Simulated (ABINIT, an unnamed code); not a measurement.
# PbF2 (Fluorocronite): G0W0 with ABINIT, start to end, part 2 of 3

How does a plane-wave GW calculation on PbF2 (Fluorocronite) run from the first input to the gap?

ABINIT 10.8.3; LDA and many-body steps on it, plane waves. Known limits of the many-body steps: not at the basis limit; exchange with frozen shells missing; no spin-orbit coupling; coarse k mesh.

So far. Step 2 (Ground state): The gap is indirect, with the least direct gap 0.14 eV higher.

The database entry behind the starting cell differs from later determinations by our own check (0.1 to 0.3 % short, probably kX units), so it need not match the best structure at ambient conditions.

### 3. Bands along the symmetry lines

Level of this step: DFT, LDA, plane waves, norm-conserving pseudopotentials (ABINIT).

Levels along a band path, at the cheap level, show where the edges lie and whether the meshes to come will hold them.

Input file run.abi:

```
acell 3*1.0 Angstrom
rprim 
  -0.000000000000 2.963660000000 2.963660000000
  2.963660000000 0.000000000000 2.963660000000
  2.963660000000 2.963660000000 -0.000000000000
ntypat 2
znucl 82 9
natom 3
typat 1 2 2
xred 
  0.000000000000 0.000000000000 0.000000000000
  0.250000000000 0.250000000000 0.250000000000
  0.750000000000 0.750000000000 0.750000000000
pp_dirpath "pseudos"
pseudos "Pb.upf, F.upf"
ecut 36
iscf -2
irdden 1
kptopt 0
nkpt 50
kpt 
  0.00000000 0.00000000 0.00000000
  0.06250000 0.00000000 0.06250000
  0.12500000 0.00000000 0.12500000
  0.18750000 0.00000000 0.18750000
  0.25000000 0.00000000 0.25000000
  0.31250000 0.00000000 0.31250000
  0.37500000 0.00000000 0.37500000
  0.43750000 0.00000000 0.43750000
  0.50000000 0.00000000 0.50000000
  0.51562500 0.03125000 0.51562500
  0.53125000 0.06250000 0.53125000
  0.54687500 0.09375000 0.54687500
  0.56250000 0.12500000 0.56250000
  0.57812500 0.15625000 0.57812500
  0.59375000 0.18750000 0.59375000
  0.60937500 0.21875000 0.60937500
  0.62500000 0.25000000 0.62500000
  0.37500000 0.37500000 0.75000000
  0.32812500 0.32812500 0.65625000
  0.28125000 0.28125000 0.56250000
  0.23437500 0.23437500 0.46875000
  0.18750000 0.18750000 0.37500000
  0.14062500 0.14062500 0.28125000
  0.09375000 0.09375000 0.18750000
  0.04687500 0.04687500 0.09375000
  0.00000000 0.00000000 0.00000000
  0.06250000 0.06250000 0.06250000
  0.12500000 0.12500000 0.12500000
  0.18750000 0.18750000 0.18750000
  0.25000000 0.25000000 0.25000000
  0.31250000 0.31250000 0.31250000
  0.37500000 0.37500000 0.37500000
  0.43750000 0.43750000 0.43750000
  0.50000000 0.50000000 0.50000000
  0.50000000 0.46875000 0.53125000
  0.50000000 0.43750000 0.56250000
  0.50000000 0.40625000 0.59375000
  0.50000000 0.37500000 0.62500000
  0.50000000 0.34375000 0.65625000
  0.50000000 0.31250000 0.68750000
  0.50000000 0.28125000 0.71875000
  0.50000000 0.25000000 0.75000000
  0.50000000 0.21875000 0.71875000
  0.50000000 0.18750000 0.68750000
  0.50000000 0.15625000 0.65625000
  0.50000000 0.12500000 0.62500000
  0.50000000 0.09375000 0.59375000
  0.50000000 0.06250000 0.56250000
  0.50000000 0.03125000 0.53125000
  0.50000000 0.00000000 0.50000000
istwfk *1
nband 21
nbdbuf 2
tolwfr 1e-08
nstep 40
prtwf 0
prtvol 0
indata_prefix "in"
outdata_prefix "out"
tmpdata_prefix "tmp"
```

Command:

```console
$ OMP_NUM_THREADS=1 mpirun -n 4 abinit run.abi > log
```

Numbers of over 12 decimals in the logs are rounded to 6 here.

Output:

```text
.Version 10.8.3 of ABINIT. v10.8.2 released Aug 2026.

 Symmetries : space group Fm -3 m (#225); Bravais cF (face-center cubic)
[... echo of the input left out ...]
== DATASET  1 ==================================================================
-   mpi_nproc: 4, omp_nthreads: 1 (-1 if OMP is not activated)

--- !DatasetInfo
iteration_state: {dtset: 1, }
dimensions: {natom: 3, nkpt: 50, mband: 21, nsppol: 1, nspinor: 1, nspden: 1, mpw: 3695, }
cutoff_energies: {ecut:  36.0, pawecutdg:  -1.0, }
electrons: {nelect:   2.80000000E+01, charge:   0.00000000E+00, occopt:   1.00000000E+00, tsmear:   1.00000000E-02, }

 Real(R)+Recip(G) space primitive vectors, cartesian coordinates (Bohr,Bohr^-1):
 R(1)=  0.0000000  5.6005057  5.6005057  G(1)= -0.0892777  0.0892777  0.0892777
 R(2)=  5.6005057  0.0000000  5.6005057  G(2)=  0.0892777 -0.0892777  0.0892777
 R(3)=  5.6005057  5.6005057  0.0000000  G(3)=  0.0892777  0.0892777 -0.0892777
 Unit cell volume ucvol=  3.5132717E+02 bohr^3
 Angles (23,13,12)=  6.00000000E+01  6.00000000E+01  6.00000000E+01 degrees

 getcut: wavevector=  0.0000  0.0000  0.0000  ngfft=  45  45  45
         ecut(hartree)=     36.000   => boxcut(ratio)=   2.05681

--- Pseudopotential description ------------------------------------------------
- Pb Generated using ONCVPSP code by D. R. Hamann
- 82.00000  14.00000  180309                  znucl, zion, pspdat
12 -1012 2 -1 1638                            pspcod,pspxc,lmax,lloc,mmax
     nproj     2     2     2
  pspatm : epsatm=   44.14136491
         --- l  ekb(1:nproj) -->
             0    6.261251    1.210156
             1    4.271695    0.573698
             2   -3.250355   -0.847110
 pspatm: atomic psp has been read  and splines computed

- F Generated using ONCVPSP code by D. R. Hamann
-  9.00000   7.00000  201202                  znucl, zion, pspdat
12 -1012 2 -1 824                             pspcod,pspxc,lmax,lloc,mmax
     nproj     2     2     1
  pspatm : epsatm=    4.94580260
         --- l  ekb(1:nproj) -->
[...]
2   -2.364936
 pspatm: atomic psp has been read  and splines computed

--------------------------------------------------------------------------------

================================================================================
 prteigrs : about to open file out_EIG
 Non-SCF case, kpt    1 (  0.00000  0.00000  0.00000), residuals and eigenvalues=
  2.98E-09  3.56E-09  3.88E-09  5.46E-09  8.24E-09  6.63E-09  9.19E-09  3.18E-09
  2.97E-09  4.38E-09  9.06E-09  2.32E-09  5.09E-09  8.03E-09  1.58E-09  2.13E-09
  9.71E-09  4.05E-09  7.39E-09  7.49E-09  1.81E-04
 -7.3576E-01 -7.1109E-01 -4.9929E-01 -4.9929E-01 -4.9929E-01 -4.9660E-01
 -4.9660E-01 -1.5044E-01 -6.7715E-02 -6.7715E-02 -6.7715E-02 -4.9297E-02
 -4.9297E-02 -4.9297E-02  2.6561E-01  2.6561E-01  2.6561E-01  4.0073E-01
[...]
7.63E-09  6.07E-09  6.35E-09  1.37E-08  2.50E-04
[...]
Non-SCF case, kpt   49 (  0.50000  0.03125  0.53125), residuals and eigenvalues=
[...]
Non-SCF case, kpt   50 (  0.50000  0.00000  0.50000), residuals and eigenvalues=
[...]
-4.9000E-01 -2.1666E-01 -1.0891E-01 -1.0891E-01 -3.3377E-02 -3.3377E-02
 -3.3215E-02  1.6803E-02  1.7942E-01  3.0788E-01  3.0788E-01  3.3914E-01
[...]
--- !ResultsGS
iteration_state: {dtset: 1, }
comment   : Summary of ground state results
lattice_vectors:
- [ -0.0000000,   5.6005057,   5.6005057, ]
- [  5.6005057,   0.0000000,   5.6005057, ]
- [  5.6005057,   5.6005057,  -0.0000000, ]
lattice_lengths: [   7.92031,    7.92031,    7.92031, ]
lattice_angles: [ 60.000,  60.000,  60.000, ] # degrees, (23, 13, 12)
lattice_volume:   3.5132717E+02
convergence: {deltae:  0.000E+00, res2:  0.000E+00, residm:  9.993E-09, diffor:  0.000E+00, }
etotal    :  -1.19498104E+02
entropy   :   0.00000000E+00
fermie    :   2.19087993E-02
cartesian_stress_tensor: null
pressure_GPa: null
xred      :
- [  0.0000E+00,   0.0000E+00,   0.0000E+00, Pb]
- [  2.5000E-01,   2.5000E-01,   2.5000E-01,  F]
- [  7.5000E-01,   7.5000E-01,   7.5000E-01,  F]
cartesian_forces: null
force_length_stats: {min: null, max: null, mean: null, }

 Integrated electronic density in atomic spheres:
 ------------------------------------------------
 Atom  Sphere_radius  Integrated_density
[...]
================================================================================

 ----iterations are completed or convergence reached----

 Mean square residual over all n,k,spin=   51.311E-10; max=  99.928E-10
 reduced coordinates (array xred) for    3 atoms
[...]
0.250000000000      0.250000000000      0.250000000000
       0.750000000000      0.750000000000      0.750000000000

 cartesian coordinates (angstrom) at end:
    1      0.000000     0.000000     0.000000
    2      1.481830     1.481830     1.481830
    3      4.445490     4.445490     4.445490
 length scales=  1.889726125908  1.889726125908  1.889726125908 bohr
              =  1.000000000000  1.000000000000  1.000000000000 angstroms
 prteigrs : about to open file out_EIG
 Eigenvalues (hartree) for nkpt=  50  k points:
 kpt#   1, nband= 21, wtk=  1.00000, kpt=  0.0000  0.0000  0.0000 (reduced coord)
[...]
kpt#   2, nband= 21, wtk=  1.00000, kpt=  0.0625  0.0000  0.0625 (reduced coord)
[...]
kpt#   3, nband= 21, wtk=  1.00000, kpt=  0.1250  0.0000  0.1250 (reduced coord)
[...]
kpt#  49, nband= 21, wtk=  1.00000, kpt=  0.5000  0.0313  0.5313 (reduced coord)
[...]
0.30665    0.34123    0.53989    0.63872    0.65160
 kpt#  50, nband= 21, wtk=  1.00000, kpt=  0.5000  0.0000  0.5000 (reduced coord)
  -0.72457   -0.72043   -0.49805   -0.49584   -0.49584   -0.49566   -0.49000   -0.21666
  -0.10891   -0.10891   -0.03338   -0.03338   -0.03321    0.01680    0.17942    0.30788
   0.30788    0.33914    0.53802    0.63862    0.65624

== END DATASET(S) ==============================================================
================================================================================

 -outvars: echo values of variables after computation  --------
            nband          21
             nkpt          50
          spgroup         225
 [... the other variables as echoed above ...]

 Calculation completed.
```

Numbers from this step:

| Property | Result |
| --- | --- |
| gap | 4.267 eV |
| k of the valence top | 0.5, 0.25, 0.75 |
| k of the conduction bottom | 0.5, 0, 0.5 |
| least direct gap | 4.425 eV |

The gap is 4.267 eV, −0.019 eV from the run before at this level.

The electronic bands at the labelled points (eV, zero at the top of the highest filled band):

```tsv
point	band 11	band 12	band 13	band 14	band 15	band 16	band 17	band 18
Γ	-2.46	-1.96	-1.96	-1.96	6.61	6.61	6.61	10.29
X	-1.52	-1.52	-1.52	-0.16	4.27	7.76	7.76	8.61
U	-2.05	-1.68	-1.53	-0.03	5.18	6.52	7.75	9.53
jump to K	-2.05	-1.68	-1.53	-0.03	5.18	6.52	7.75	9.53
Γ	-2.46	-1.96	-1.96	-1.96	6.61	6.61	6.61	10.29
L	-2.68	-2.13	-2.13	-0.02	4.87	7.53	7.53	12.94
W	-2.68	-1.58	-1.46	0.00	5.92	5.92	7.31	9.88
X	-1.52	-1.52	-1.52	-0.16	4.27	7.76	7.76	8.61
```

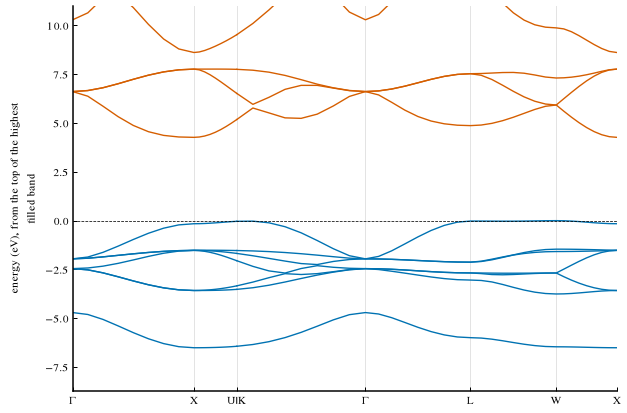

Electronic bands along the path; lines of filled and empty bands in two colours.

### 4. Empty states on the mesh, 4×4×4 mesh, 66 bands

The sums over transitions need many empty states on a uniform mesh; this step solves for them.

Input file run.abi:

```
acell 3*1.0 Angstrom
rprim 
  -0.000000000000 2.963660000000 2.963660000000
  2.963660000000 0.000000000000 2.963660000000
  2.963660000000 2.963660000000 -0.000000000000
ntypat 2
znucl 82 9
natom 3
typat 1 2 2
xred 
  0.000000000000 0.000000000000 0.000000000000
  0.250000000000 0.250000000000 0.250000000000
  0.750000000000 0.750000000000 0.750000000000
pp_dirpath "pseudos"
pseudos "Pb.upf, F.upf"
ecut 36
ngkpt 4 4 4
nshiftk 1
shiftk 0 0 0
kptopt 1
chksymbreak 0
iscf -2
irdden 1
istwfk *1
nband 66
nbdbuf 6
tolwfr 1e-09
nstep 60
prtvol 0
indata_prefix "in"
outdata_prefix "out"
tmpdata_prefix "tmp"
```

Output:

```text
.Version 10.8.3 of ABINIT. v10.8.2 released Aug 2026.

 Symmetries : space group Fm -3 m (#225); Bravais cF (face-center cubic)
[... echo of the input left out ...]
== DATASET  1 ==================================================================
-   mpi_nproc: 4, omp_nthreads: 1 (-1 if OMP is not activated)

--- !DatasetInfo
iteration_state: {dtset: 1, }
dimensions: {natom: 3, nkpt: 8, mband: 66, nsppol: 1, nspinor: 1, nspden: 1, mpw: 3695, }
cutoff_energies: {ecut:  36.0, pawecutdg:  -1.0, }
electrons: {nelect:   2.80000000E+01, charge:   0.00000000E+00, occopt:   1.00000000E+00, tsmear:   1.00000000E-02, }

 Real(R)+Recip(G) space primitive vectors, cartesian coordinates (Bohr,Bohr^-1):
 R(1)=  0.0000000  5.6005057  5.6005057  G(1)= -0.0892777  0.0892777  0.0892777
 R(2)=  5.6005057  0.0000000  5.6005057  G(2)=  0.0892777 -0.0892777  0.0892777
 R(3)=  5.6005057  5.6005057  0.0000000  G(3)=  0.0892777  0.0892777 -0.0892777
 Unit cell volume ucvol=  3.5132717E+02 bohr^3
 Angles (23,13,12)=  6.00000000E+01  6.00000000E+01  6.00000000E+01 degrees

 getcut: wavevector=  0.0000  0.0000  0.0000  ngfft=  45  45  45
         ecut(hartree)=     36.000   => boxcut(ratio)=   2.05681

--- Pseudopotential description ------------------------------------------------
- Pb Generated using ONCVPSP code by D. R. Hamann
- 82.00000  14.00000  180309                  znucl, zion, pspdat
12 -1012 2 -1 1638                            pspcod,pspxc,lmax,lloc,mmax
     nproj     2     2     2
  pspatm : epsatm=   44.14136491
         --- l  ekb(1:nproj) -->
             0    6.261251    1.210156
             1    4.271695    0.573698
             2   -3.250355   -0.847110
 pspatm: atomic psp has been read  and splines computed

- F Generated using ONCVPSP code by D. R. Hamann
-  9.00000   7.00000  201202                  znucl, zion, pspdat
12 -1012 2 -1 824                             pspcod,pspxc,lmax,lloc,mmax
     nproj     2     2     1
  pspatm : epsatm=    4.94580260
         --- l  ekb(1:nproj) -->
[...]
2   -2.364936
 pspatm: atomic psp has been read  and splines computed

--------------------------------------------------------------------------------

================================================================================
 prteigrs : about to open file out_EIG
 Non-SCF case, kpt    1 (  0.00000  0.00000  0.00000), residuals and eigenvalues=
  5.54E-10  4.64E-10  2.02E-10  2.56E-10  3.33E-10  3.46E-10  3.83E-10  6.10E-10
  2.11E-10  1.75E-10  2.88E-10  2.24E-10  5.47E-10  6.37E-10  2.67E-10  4.11E-10
  4.66E-10  2.75E-10  1.19E-10  5.85E-10  1.36E-10  2.04E-10  4.08E-10  1.92E-10
[...]
1.22E-07  1.10E-04
 -7.3576E-01 -7.1109E-01 -4.9929E-01 -4.9929E-01 -4.9929E-01 -4.9660E-01
 -4.9660E-01 -1.5044E-01 -6.7715E-02 -6.7715E-02 -6.7715E-02 -4.9297E-02
 -4.9297E-02 -4.9297E-02  2.6561E-01  2.6561E-01  2.6561E-01  4.0073E-01
[...]
1.6471E+00  1.6539E+00  1.6539E+00  1.6539E+00  1.7644E+00  1.7644E+00
  1.7786E+00  1.7786E+00  1.7786E+00  1.9643E+00  1.9643E+00  1.9706E+00
 prteigrs : prtvol=0 or 1, do not print more k-points.

--- !ResultsGS
iteration_state: {dtset: 1, }
comment   : Summary of ground state results
lattice_vectors:
- [ -0.0000000,   5.6005057,   5.6005057, ]
- [  5.6005057,   0.0000000,   5.6005057, ]
- [  5.6005057,   5.6005057,  -0.0000000, ]
lattice_lengths: [   7.92031,    7.92031,    7.92031, ]
lattice_angles: [ 60.000,  60.000,  60.000, ] # degrees, (23, 13, 12)
lattice_volume:   3.5132717E+02
convergence: {deltae:  0.000E+00, res2:  0.000E+00, residm:  9.930E-10, diffor:  0.000E+00, }
etotal    :  -1.19498104E+02
entropy   :   0.00000000E+00
fermie    :   2.19087993E-02
cartesian_stress_tensor: null
pressure_GPa: null
xred      :
- [  0.0000E+00,   0.0000E+00,   0.0000E+00, Pb]
- [  2.5000E-01,   2.5000E-01,   2.5000E-01,  F]
- [  7.5000E-01,   7.5000E-01,   7.5000E-01,  F]
cartesian_forces: null
force_length_stats: {min: null, max: null, mean: null, }

 Integrated electronic density in atomic spheres:
 ------------------------------------------------
 Atom  Sphere_radius  Integrated_density
[...]
================================================================================

 ----iterations are completed or convergence reached----

 Mean square residual over all n,k,spin=   45.978E-11; max=  99.297E-11
 reduced coordinates (array xred) for    3 atoms
[...]
0.250000000000      0.250000000000      0.250000000000
       0.750000000000      0.750000000000      0.750000000000

 cartesian coordinates (angstrom) at end:
    1      0.000000     0.000000     0.000000
    2      1.481830     1.481830     1.481830
    3      4.445490     4.445490     4.445490
 length scales=  1.889726125908  1.889726125908  1.889726125908 bohr
              =  1.000000000000  1.000000000000  1.000000000000 angstroms
 prteigrs : about to open file out_EIG
 Eigenvalues (hartree) for nkpt=   8  k points:
 kpt#   1, nband= 66, wtk=  0.01563, kpt=  0.0000  0.0000  0.0000 (reduced coord)
[...]
1.56743    1.56743    1.56743    1.64208    1.64208    1.64208    1.64715    1.65389
   1.65389    1.65389    1.76439    1.76439    1.77861    1.77861    1.77861    1.96434
   1.96434    1.97061
 prteigrs : prtvol=0 or 1, do not print more k-points.

== END DATASET(S) ==============================================================
================================================================================

 -outvars: echo values of variables after computation  --------
            nband          66
             nkpt           8
          spgroup         225
 [... the other variables as echoed above ...]

 Calculation completed.
```

Numbers from this step:

- gap: 4.267 eV
- k of the valence top: -0.25, 0.5, 0.25
- k of the conduction bottom: 0.5, 0.5, 0
- least direct gap: 4.425 eV
- k points computed: 8
- lowest point of the top converged band, above the valence top: 47.40 eV

On this mesh the gap is 4.267 eV.

### 5. Screening, 4×4×4 mesh, 60 bands, screening to 119.7 eV

The RPA dielectric matrix is built and inverted for each q.

This step: RPA screening on LDA, plane waves, norm-conserving pseudopotentials.

Edit run.abi of step 4 so:

```diff
@@ -21,10 +21,11 @@
 chksymbreak 0
-iscf -2
-irdden 1
 istwfk *1
-nband 66
-nbdbuf 6
-tolwfr 1e-09
-nstep 60
-prtvol 0
+occopt 1
+irdwfk 1
+optdriver 3
+nband 60
+ecuteps 4.4
+inclvkb 2
+awtr 1
+symchi 1
 indata_prefix "in"
```

Output:

```text
.Version 10.8.3 of ABINIT. v10.8.2 released Aug 2026.

 Symmetries : space group Fm -3 m (#225); Bravais cF (face-center cubic)
[... echo of the input left out ...]
== DATASET  1 ==================================================================
-   mpi_nproc: 4, omp_nthreads: 1 (-1 if OMP is not activated)

--- !DatasetInfo
iteration_state: {dtset: 1, }
dimensions: {natom: 3, nkpt: 8, mband: 60, nsppol: 1, nspinor: 1, nspden: 1, mpw: 3695, }
cutoff_energies: {ecut:  36.0, pawecutdg:  -1.0, }
electrons: {nelect:   2.80000000E+01, charge:   0.00000000E+00, occopt:   1.00000000E+00, tsmear:   1.00000000E-02, }

 SCREENING: Calculation of the susceptibility and dielectric matrices

 Based on a program developped by R.W. Godby, V. Olevano, G. Onida, and L. Reining.
 Incorporated in ABINIT by V. Olevano, G.-M. Rignanese, and M. Torrent.
.Using double precision arithmetic ; gwpc =  8

[... cell and pseudopotentials left out ...]
--------------------------------------------------------------------------------

 ==== K-mesh for the wavefunctions ====
 Number of points in the irreducible wedge :     8
[... list of points left out ...]
 Together with 48 symmetry operations and time-reversal symmetry
 yields    64 points in the full Brillouin Zone.

 ==== Q-mesh for the screening function ====
 Number of points in the irreducible wedge :     8
[... list of points left out ...]
 Together with 48 symmetry operations and time-reversal symmetry
 yields    64 points in the full Brillouin Zone.

 setmesh: FFT mesh size selected  =    30x   30x   30
          total number of points  =        27000

 vcoul_init : cutoff-mode = AUXILIARY_FUNCTION
 q-points for optical limit:   1
     1)      0.000010    0.000020    0.000030

- screening: taking advantage of time-reversal symmetry
- Maximum band index for partially occupied states nbvw = 14
- Remaining bands to be divided among processors   nbcw = 46
- Number of bands treated by each node ~11

 Number of electrons calculated from density =   28.0000; Expected =   28.0000
 average of density, n =  0.079698
 r_s =    1.4415
 omega_plasma =   27.2320 [eV]

 calculating chi0 at frequencies [eV] :
  1    0.000000E+00    0.000000E+00
  2    0.000000E+00    2.723195E+01

--------------------------------------------------------------------------------
  q-point number  1        q = ( 0.000000, 0.000000, 0.000000) [r.l.u.]
--------------------------------------------------------------------------------
[... chi0 elements left out ...]
 For q-point:  0.000010 0.000020 0.000030
  dielectric constant =   3.2725
  dielectric constant without local fields =   3.8897

  Average fulfillment of the sum rule on Im[epsilon] for q-point    1 :     49.55  [%]
[... wings left out ...]
  q-point number  2        q = ( 0.250000, 0.000000, 0.000000) [r.l.u.]
--------------------------------------------------------------------------------
[... chi0 elements left out ...]
  Average fulfillment of the sum rule on Im[epsilon] for q-point    2 :     75.35  [%]

 [... 6 further q-points ...]
```

This step gave:

```yaml
eps_infinity_with_local_fields_on_this_mesh_along_the_program_s_q_direction: 3.272
the_same_without_local_fields: 3.890
plasma_frequency: 27.23 eV
plane_waves_in_the_screening_matrix: 169
```

Local fields lower ε∞ by 16 %. On a Γ-centred mesh this coarse the value itself is usually too large, while a short band sum pulls it down.

[end of part 2 of 3]

[Paths, hosts, dates, memory and timing lines, banners, echoed tables and standing remarks are left out of the program output.]

[Logs are printed without paths, hosts, clocks, repeated set-up lines and the standing remarks that a program may print on its own settings, such as how far it seeks lower states.]

[Runs of the session that timed out or met a known fault of the program may be left out.]

[Hosts, paths, dates, database ids (printed as entryN), source tags and the programs' standing remarks are cut or masked in the printed files.]

[G0W0 gaps are taken among the corrected bands and points alone; a level outside them can change the order at an edge.]

[Where the unnamed code stands beside ABINIT at settings called matched, ABINIT's density can come from a denser mesh and the files from another edition; pairs whose starting gaps differed by over 0.03 eV were left out, so agreement reads better than it is.]
